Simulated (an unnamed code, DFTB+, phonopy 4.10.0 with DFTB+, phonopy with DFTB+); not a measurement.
# MgTl (Pm-3m): cheap methods against DFT phonons, part 2 of 3

Wanted: phonons of MgTl (Pm-3m) from tight binding beside DFT.

unnamed code; DFT PBEsol, scalar-relativistic, plane waves, PAW (first level; the others are named where they enter).

So far. Step 4 (Tight relaxation): The pressure is down to 0.010 GPa, small enough for phonons. Step 5 (Reference phonons by linear response): The lowest mode on the 3×3×3 mesh, acoustic ones at Γ apart, lies at 25 cm⁻¹.

The database entry behind the starting cell differs from later determinations by our own check (0.1 to 0.3 % short, probably kX units), so it need not match the best structure at ambient conditions.

## Step 6: Forces on displaced supercells, DFTB+ GFN1-xTB

Moving one atom of a 3×3×3 supercell by 0.02 Å and reading all forces gives a row of force constants; symmetry keeps the number of cells small. Extended tight binding keeps a minimal basis and fitted matrix elements, to save cost against DFT; its parameters were fitted to molecules.

This step: GFN1-xTB tight binding, periodic (DFTB+ 25.1).

forces.py

```python
import os
import numpy as np
from ase.io import read, write
from ase.units import Rydberg
from ase.calculators.dftb import Dftb
from glob import glob

def calculator(label):
    return Dftb(label=label, directory=label, kpts={'size': (4, 4, 4), 'gamma': True}, Hamiltonian_='xTB', Hamiltonian_Method='GFN1-xTB', Hamiltonian_SCCTolerance=1e-8, Hamiltonian_MaxSCCIterations=200, Hamiltonian_Filling='Fermi { Temperature [K] = 1160 }', Hamiltonian_Mixer='Broyden { MixingParameter = 0.1 }')

forces = []
for name in sorted(glob('POSCAR-*')):
    atoms = read(name, format='vasp')
    atoms.calc = calculator(name.replace('POSCAR', 'disp'))
    forces.append(atoms.get_forces())
    print(name, 'energy', round(atoms.get_potential_energy(), 6), 'eV  largest force', round(float(abs(forces[-1]).max()), 5), 'eV/A', flush=True)
np.save('forces.npy', np.array(forces))
```

POSCAR

```
Mg Tl
 1.0000000000000000
     3.6224806185724314   -0.0000000000000000    0.0000000000000000
    -0.0000000000000000    3.6224806185724314    0.0000000000000000
     0.0000000000000000    0.0000000000000000    3.6224806185724314
 Mg  Tl 
   1   1
Direct
 -0.0000000000000000  0.0000000000000000 -0.0000000000000000
  0.5000000000000000  0.5000000000000000  0.5000000000000000
```

displace.py

```python
import phonopy
from phonopy.interface.calculator import read_crystal_structure, write_supercells_with_displacements
cell, info = read_crystal_structure('POSCAR', interface_mode='vasp')
ph = phonopy.Phonopy(cell, supercell_matrix=[3, 3, 3], primitive_matrix='P')
ph.generate_displacements(distance=0.02)
write_supercells_with_displacements('vasp', ph.supercell, ph.supercells_with_displacements)
ph.save('phonopy_disp.yaml')
print(len(ph.supercells_with_displacements), 'displaced supercells of', len(ph.supercell), 'atoms')
```

Started as:

```
python displace.py
OMP_NUM_THREADS=2 python forces.py
```

The program printed:

```text
POSCAR-001 energy -1435.244795 eV  largest force 0.04844 eV/A
POSCAR-002 energy -1435.245014 eV  largest force 0.0275 eV/A
```

The largest force components lie between 0.028 and 0.048 eV/Å.

## Step 7: Force constants by phonopy, DFTB+ GFN1-xTB

Forces over shifts give the constants, symmetry fills in the rest, and the drift of the forces is removed so that the acoustic modes vanish at Γ. Only wavevectors that fit the supercell are exact.

phonons.py

```python
import numpy as np
import phonopy

ph = phonopy.load('phonopy_disp.yaml', produce_fc=False, is_nac=False)
f = np.load('forces.npy')
ph.forces = f - f.mean(axis=1, keepdims=True)
ph.produce_force_constants()
ph.symmetrize_force_constants()
ph.run_mesh([3, 3, 3], is_gamma_center=True)
m = ph.get_mesh_dict()
for q, w, x in zip(m['qpoints'], m['weights'], m['frequencies']):
    print('q', np.round(q, 4), 'weight', w, 'THz', np.round(x, 3))
ph.run_mesh([15, 15, 15], is_gamma_center=True)
ph.run_thermal_properties(temperatures=[100, 300], cutoff_frequency=0.05)
for t, F, S, C in zip(*ph.thermal_properties.thermal_properties):
    print(f'T {t:.0f} K  F {F:.3f} kJ/mol  S {S:.3f} J/K/mol  Cv {C:.3f} J/K/mol')
```

Started as:

```
python phonons.py
```

The program printed:

```text
<dir> DeprecationWarning: get_mesh_dict() is deprecated. Use the mesh property to access the Mesh result object; its qpoints, weights, frequencies, eigenvectors, and group_velocities attributes replace the dict keys.
  m = ph.get_mesh_dict()
q [0. 0. 0.] weight 1 THz [0.    0.    0.    4.912 4.912 4.912]
q [0.3333 0.     0.    ] weight 6 THz [0.275 0.275 1.001 4.628 4.628 5.311]
q [0.3333 0.3333 0.    ] weight 12 THz [-1.244 -0.294 -0.276  4.367  5.368  5.545]
q [0.3333 0.3333 0.3333] weight 8 THz [-1.068  1.571  1.571  5.184  5.184  5.207]
T 100 K  F 1.162 kJ/mol  S 40.574 J/K/mol  Cv 31.025 J/K/mol
T 300 K  F -11.513 kJ/mol  S 80.421 J/K/mol  Cv 39.298 J/K/mol
```

Worked out from the results:

- share of modes beyond 3i cm⁻¹ on the dense interpolated mesh: 0.1825
- lowest frequency on the path: -54.83 cm⁻¹
- highest optical zone-centre mode (no LO-TO term): 163.9 cm⁻¹
- lowest optical zone-centre mode: 163.9 cm⁻¹
- lowest mode on the q mesh (acoustic ones at the zone centre apart): -41.5 cm⁻¹

No LO-TO term; unit eigenvectors of the mass-weighted matrix. The modes at Γ (shares of kinetic energy by element, %):

```csv
mode,frequency (cm⁻¹),symmetry,Mg %,Tl %
1,0.0,T1u,11,89
2,0.0,T1u,11,89
3,0.0,T1u,11,89
4,163.9,T1u,89,11
5,163.9,T1u,89,11
6,163.9,T1u,89,11
```

Frequencies (cm⁻¹) at each irreducible wavevector; negative means imaginary. Frequencies by wavevector:

```csv
q (fractions),star,mode 1,mode 2,mode 3,mode 4,mode 5,mode 6
0 0 0,1,0,0,0,163.9,163.9,163.9
0.3333 0 0,6,9.17,9.17,33.4,154.4,154.4,177.1
0.3333 0.3333 0,12,-41.5,-9.82,-9.21,145.7,179.1,185
0.3333 0.3333 0.3333,8,-35.62,52.41,52.41,172.9,172.9,173.7
```

Phonopy, no LO-TO term. Phonon branches along the path, in cm⁻¹:

```csv
point,branch 1,branch 2,branch 3,branch 4,branch 5,branch 6
Γ,0,0,0,164,164,164
X,2,2,23,152,152,184
M,-55,-15,-15,139,192,192
Γ,0,0,0,164,164,164
R,65,65,65,174,174,174
X,2,2,23,152,152,184
jump to R,65,65,65,174,174,174
M,-55,-15,-15,139,192,192
```

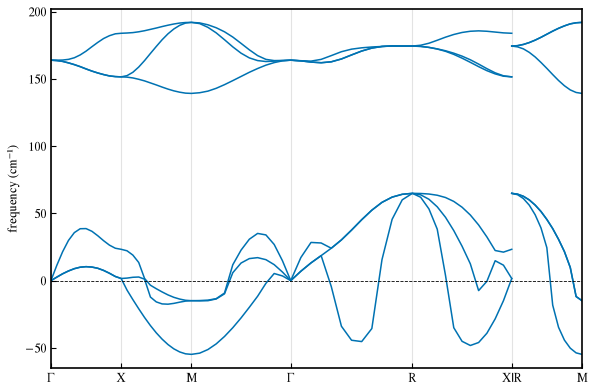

Phonon branches along the path.

The phonon density of states has structure finer than the step of the table below, so its rows give means over 20 cm⁻¹, whole bins alone (the curve runs from -64.2 to 208 cm⁻¹). Peaks (cm⁻¹: height): Mg 159.6: 0.0723, 183.6: 0.0831; Tl -45.4: 0.0498, -9.5: 0.024, 22.9: 0.0528, 33.2: 0.0454.

Phonopy on the run's constants, 15x15x15 mesh, Gaussian sigma 2.0 cm-1. The phonon density of states by wavenumber; means over each step; values in 1/cm⁻¹/cell:

| wavenumber (cm⁻¹) | Mg | Tl |
| --- | --- | --- |
| -40 | 0.00104 | 0.0283 |
| -20 | 9.6e-4 | 0.0148 |
| 0 | 0.00136 | 0.0162 |
| 20 | 0.00289 | 0.0407 |
| 40 | 0.00138 | 0.0291 |
| 60 | 2.4e-4 | 0.0107 |
| 80 | 0 | 3.2e-6 |
| 100 | 0 | 0 |
| 120 | 0 | 0 |
| 140 | 0.0122 | 9.7e-5 |
| 160 | 0.0620 | 0.00298 |
| 180 | 0.0651 | 0.00448 |

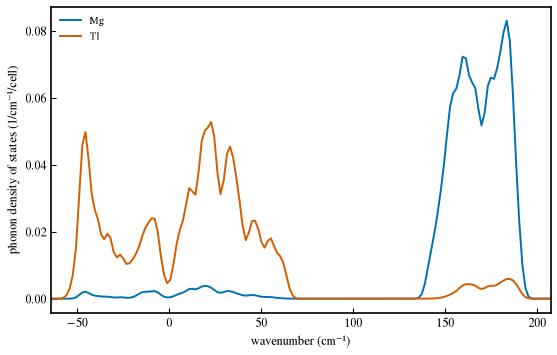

Phonon density of states, plotted against wavenumber.

The thermal lines of the log leave the imaginary modes out and are not taken as results.

The highest mode goes from 173 cm⁻¹ in the first level to 192 cm⁻¹ in the same cell, which was relaxed with PBEsol and not with GFN1-xTB. An imaginary mode of 42i cm⁻¹ appears.

## Step 8: Side by side: unnamed-code PBEsol and DFTB+ GFN1-xTB

Modes are matched by rank at each shared wavevector, so modes of unlike symmetry can be paired where their order differs.

Worked out from the results:

```
root-mean-square difference             : 34.77 cm⁻¹
largest difference                      : 85.97 cm⁻¹
root-mean-square difference on the path : 33.2 cm⁻¹
largest difference on the path          : 93 cm⁻¹
```

The 12 of 21 modes that differ most. Frequencies side by side:

```csv
q (reciprocal lattice),mode,unnamed-code PBEsol (cm⁻¹),DFTB+ GFN1-xTB (cm⁻¹)
0 0 0.3333,1,37.1,9.17
0 0 0.3333,2,37.1,9.17
0 0 0.3333,3,64.96,33.4
0 0 0.3333,4,134.8,154.4
0 0 0.3333,5,134.8,154.4
0 0.3333 0.3333,1,25.43,-41.5
0 0.3333 0.3333,2,48.87,-9.82
0 0.3333 0.3333,3,55.49,-9.21
0 0.3333 0.3333,5,157.9,179.1
0.3333 0.3333 0.3333,1,50.35,-35.62
0.3333 0.3333 0.3333,4,153.4,172.9
0.3333 0.3333 0.3333,5,153.4,172.9
```

Lines: unnamed-code PBEsol. Phonon branches along the path, in cm⁻¹:

```
point  branch 1  branch 2  branch 3  branch 4  branch 5  branch 6
    Γ         0         0         0       149       149       149
    X        46        46        75       129       129       165
    M        32        32        55       139       173       173
    Γ         0         0         0       149       149       149
    R        74        74        74       155       155       155
    X        46        46        75       129       129       165
    R        74        74        74       155       155       155
    M        32        32        55       139       173       173
```

The same for DFTB+ GFN1-xTB:

| point | branch 1 | branch 2 | branch 3 | branch 4 | branch 5 | branch 6 |
| --- | --- | --- | --- | --- | --- | --- |
| Γ | 0 | 0 | 0 | 164 | 164 | 164 |
| X | 2 | 2 | 23 | 152 | 152 | 184 |
| M | -55 | -15 | -15 | 139 | 192 | 192 |
| Γ | 0 | 0 | 0 | 164 | 164 | 164 |
| R | 65 | 65 | 65 | 174 | 174 | 174 |
| X | 2 | 2 | 23 | 152 | 152 | 184 |
| R | 65 | 65 | 65 | 174 | 174 | 174 |
| M | -55 | -15 | -15 | 139 | 192 | 192 |

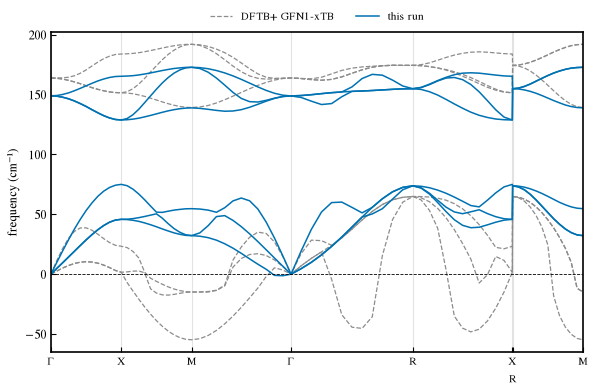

Phonon branches along the path; dashed: DFTB+ GFN1-xTB.

Differences on the mesh leave out the acoustic modes at Γ and count each listed wavevector once.

The largest difference on the solved modes is 86.0 cm⁻¹, 50 % of the first level's highest frequency, between 50 and 36i cm⁻¹ as paired by rank.

## Step 9: The level's own cell, DFTB+ GFN1-xTB

A level has its own equilibrium cell, which is sought here. 

relax.py

```python
import os
import numpy as np
from ase.io import read, write
from ase.units import Rydberg
from ase.calculators.dftb import Dftb
from ase.constraints import FixSymmetry
from ase.optimize import BFGS
from ase.filters import FrechetCellFilter

def calculator(label):
    return Dftb(label=label, directory=label, kpts={'size': (12, 12, 12), 'gamma': True}, Hamiltonian_='xTB', Hamiltonian_Method='GFN1-xTB', Hamiltonian_SCCTolerance=1e-8, Hamiltonian_MaxSCCIterations=200, Hamiltonian_Filling='Fermi { Temperature [K] = 1160 }', Hamiltonian_Mixer='Broyden { MixingParameter = 0.1 }')

atoms = read('POSCAR')
atoms.set_constraint(FixSymmetry(atoms))
atoms.calc = calculator('relax')
opt = BFGS(FrechetCellFilter(atoms), trajectory='relax.traj')
if not opt.run(fmax=0.002, steps=60):
    raise RuntimeError('relaxation not converged')
print('cell', atoms.cell.cellpar().round(4), 'volume per atom', round(atoms.get_volume() / len(atoms), 4))
atoms.set_constraint()
if not os.environ.get('OMPI_COMM_WORLD_RANK', '0').strip('0'):
    write('POSCAR_relaxed', atoms, format='vasp', direct=True, parallel=False)
```

POSCAR is that of step 6.

Started as:

```
OMP_NUM_THREADS=2 python relax.py
```

The program printed:

```text
[clock times left out]
Step          Energy          fmax
BFGS:    0      -53.157233        3.167354
BFGS:    1      -53.556058        2.703047
BFGS:    2      -54.436397        0.486729
BFGS:    3      -54.484720        0.439663
BFGS:    4      -54.451401        0.917088
BFGS:    5      -54.517651        0.350680
[...]
BFGS:   10      -54.617877        0.056516
BFGS:   11      -54.618161        0.002317
BFGS:   12      -54.618156        0.000047
cell [ 4.4463  4.4463  4.4463 90.     90.     90.    ] volume per atom 43.9502
```

Relaxation path:

```
step  energy less that of the first step (eV)  volume (Å³)
   1                                   0.0000        47.54
   2                                  -0.3988        50.87
   3                                  -1.2792        68.67
   4                                  -1.3275        73.35
   5                                  -1.2942        99.01
   6                                  -1.3604        80.84
   7                                  -1.4423        85.50
   8                                  -1.3641        95.30
   9                                  -1.4489        89.90
  10                                  -1.4225        84.46
  11                                  -1.4606        88.11
  12                                  -1.4609        87.89
  13                                  -1.4609        87.90
```

| cell as run | before | after | change |
| --- | --- | --- | --- |
| a (Å) | 3.622 | 4.446 | +22.7 % |
| b (Å) | 3.622 | 4.446 | +22.7 % |
| c (Å) | 3.622 | 4.446 | +22.7 % |
| volume (Å³/atom) | 23.77 | 43.95 | +84.9 % |

Final coordinates:

```xyz
2
Lattice="4.4463 0.0000 0.0000 0.0000 4.4463 0.0000 0.0000 0.0000 4.4463" Properties=species:S:1:pos:R:3 pbc="T T T"
Mg    0.0000    0.0000    0.0000
Tl    2.2231    2.2231    2.2231
```

Worked out from the results:

| Quantity | Value |
| --- | --- |
| volume per atom | 43.95 Å³ |

Its volume is 84.9 % above that of the first level.

## Step 10: Displaced cells, DFTB+ GFN1-xTB (own cell)

forces.py is that of step 6.

POSCAR

```
Mg Tl
 1.0000000000000000
     4.4462829000000008    0.0000000000000000    0.0000000000000000
     0.0000000000000000    4.4462829000000008    0.0000000000000000
     0.0000000000000000    0.0000000000000000    4.4462829000000008
 Mg  Tl 
   1   1
Direct
  0.0000000000000000  0.0000000000000000  0.0000000000000000
  0.5000000000000000  0.5000000000000000  0.5000000000000000
```

displace.py is that of step 6.

Started as:

```
python displace.py
OMP_NUM_THREADS=2 python forces.py
```

The program printed:

```text
POSCAR-001 energy -1474.690047 eV  largest force 0.01725 eV/A
POSCAR-002 energy -1474.690002 eV  largest force 0.02123 eV/A
```

The largest force components lie between 0.017 and 0.021 eV/Å.

## Step 11: Force constants by phonopy, DFTB+ GFN1-xTB (own cell)

phonons.py is that of step 7.

Started as:

```
python phonons.py
```

The program printed:

```text
<dir> DeprecationWarning: get_mesh_dict() is deprecated. Use the mesh property to access the Mesh result object; its qpoints, weights, frequencies, eigenvectors, and group_velocities attributes replace the dict keys.
  m = ph.get_mesh_dict()
q [0. 0. 0.] weight 1 THz [-0.    -0.    -0.     1.868  1.868  1.868]
q [0.3333 0.     0.    ] weight 6 THz [0.159 0.159 1.611 1.611 1.924 5.486]
q [0.3333 0.3333 0.    ] weight 12 THz [-0.488  0.151  0.688  1.352  2.673  4.412]
q [0.3333 0.3333 0.3333] weight 8 THz [0.735 0.768 0.768 2.784 2.784 3.128]
T 100 K  F -1.800 kJ/mol  S 68.100 J/K/mol  Cv 41.488 J/K/mol
T 300 K  F -21.037 kJ/mol  S 116.215 J/K/mol  Cv 45.042 J/K/mol
```

Worked out from the results:

```
share of modes beyond 3i cm⁻¹ on the dense interpolated mesh       : 0.0874
lowest frequency on the path                                       : -46.25 cm⁻¹
highest optical zone-centre mode (no LO-TO term)                   : 62.31 cm⁻¹
lowest optical zone-centre mode                                    : 62.31 cm⁻¹
lowest mode on the q mesh (acoustic ones at the zone centre apart) : -16.28 cm⁻¹
```

No LO-TO term; unit eigenvectors of the mass-weighted matrix. Modes at Γ, with each element's share of the kinetic energy:

```csv
mode,frequency (cm⁻¹),symmetry,Mg %,Tl %
1,0.0,T1u,11,89
2,0.0,T1u,11,89
3,0.0,T1u,11,89
4,62.3,T1u,89,11
5,62.3,T1u,89,11
6,62.3,T1u,89,11
```

Frequencies (cm⁻¹) at each irreducible wavevector; negative means imaginary. Frequencies by wavevector:

| q (fractions) | star | mode 1 | mode 2 | mode 3 | mode 4 | mode 5 | mode 6 |
| --- | --- | --- | --- | --- | --- | --- | --- |
| 0 0 0 | 1 | 0 | 0 | 0 | 62.31 | 62.31 | 62.31 |
| 0.3333 0 0 | 6 | 5.29 | 5.29 | 53.75 | 53.75 | 64.18 | 183 |
| 0.3333 0.3333 0 | 12 | -16.28 | 5.04 | 22.94 | 45.11 | 89.16 | 147.2 |
| 0.3333 0.3333 0.3333 | 8 | 24.5 | 25.61 | 25.61 | 92.88 | 92.88 | 104.3 |

Phonopy, no LO-TO term. Phonon branches along the path, in cm⁻¹:

```
    point  branch 1  branch 2  branch 3  branch 4  branch 5  branch 6
        Γ         0         0         0        62        62        62
        X        13        13        49        49        74       208
        M       -46       -19       -19        21       104       104
        Γ         0         0         0        62        62        62
        R        37        37        37        99        99        99
        X        13        13        49        49        74       208
jump to R        37        37        37        99        99        99
        M       -46       -19       -19        21       104       104
```

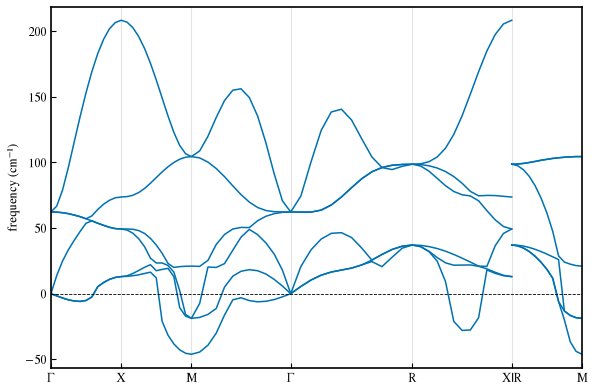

Phonon branches along the path.

The phonon density of states has structure finer than the step of the table below, so its rows give means over 20 cm⁻¹, whole bins alone (the curve runs from -54.8 to 223 cm⁻¹). Peaks (cm⁻¹: height): Mg -25.1: 0.0138, 57.1: 0.0348, 79.8: 0.031, 90.3: 0.0322, 99.1: 0.0309, 146.3: 0.0227, 165.5: 0.0149; Tl -11.1: 0.0167, 16.9: 0.0987.

Phonopy on the run's constants, 13x13x13 mesh, Gaussian sigma 2.0 cm-1. The phonon density of states by wavenumber; means over each step; values in 1/cm⁻¹/cell:

| wavenumber (cm⁻¹) | Mg | Tl |
| --- | --- | --- |
| -40 | 0.00275 | 3.0e-4 |
| -20 | 0.00802 | 0.00783 |
| 0 | 0.00397 | 0.0189 |
| 20 | 0.00777 | 0.0733 |
| 40 | 0.0121 | 0.0250 |
| 60 | 0.0282 | 0.0116 |
| 80 | 0.0228 | 0.00883 |
| 100 | 0.0218 | 0.00299 |
| 120 | 0.0101 | 6.8e-4 |
| 140 | 0.0136 | 3.7e-4 |
| 160 | 0.0113 | 1.6e-4 |
| 180 | 0.00541 | 2.7e-5 |
| 200 | 0.00214 | 2.2e-6 |

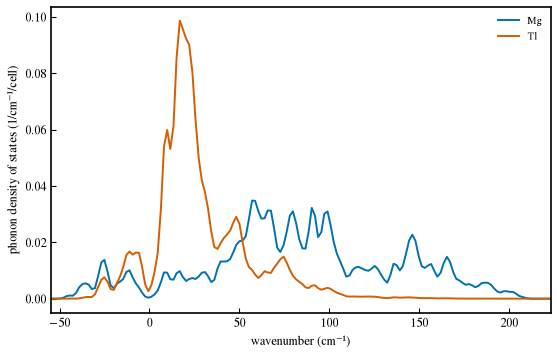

Phonon density of states, plotted against wavenumber.

The thermal lines of the log leave the imaginary modes out and are not taken as results.

The top of the spectrum, reached at another wavevector, goes from 173 cm⁻¹ in the first level to 208 cm⁻¹, in a cell 84.9 % larger. An imaginary mode of 16i cm⁻¹ appears.

## Step 12: The two compared: unnamed-code PBEsol and DFTB+ GFN1-xTB (own cell)

Modes are paired by rank here, not by symmetry.

Worked out from the results:

```
root-mean-square difference             : 57.15 cm⁻¹
largest difference                      : 91.02 cm⁻¹
root-mean-square difference on the path : 55.6 cm⁻¹
largest difference on the path          : 117.9 cm⁻¹
```

The 12 of 21 modes that differ most. Frequencies side by side:

```csv
q (reciprocal lattice),mode,unnamed-code PBEsol (cm⁻¹),DFTB+ GFN1-xTB (own cell) (cm⁻¹)
0 0 0,4,148.9,62.31
0 0 0,5,148.9,62.31
0 0 0,6,148.9,62.31
0 0 0.3333,4,134.8,53.75
0 0 0.3333,5,134.8,64.18
0 0.3333 0.3333,1,25.43,-16.28
0 0.3333 0.3333,2,48.87,5.04
0 0.3333 0.3333,4,136.1,45.11
0 0.3333 0.3333,5,157.9,89.16
0.3333 0.3333 0.3333,4,153.4,92.88
0.3333 0.3333 0.3333,5,153.4,92.88
0.3333 0.3333 0.3333,6,166.9,104.3
```

(Continued in part 3 of 3.)

[Host names and launcher messages were left out of these logs when they were recorded.]

[Logs are printed without paths, hosts, clocks, repeated set-up lines and the standing remarks that a program may print on its own settings, such as how far it seeks lower states.]

[Hosts, paths, dates, database ids (printed as entryN), source tags and the programs' standing remarks are cut or masked in the printed files.]
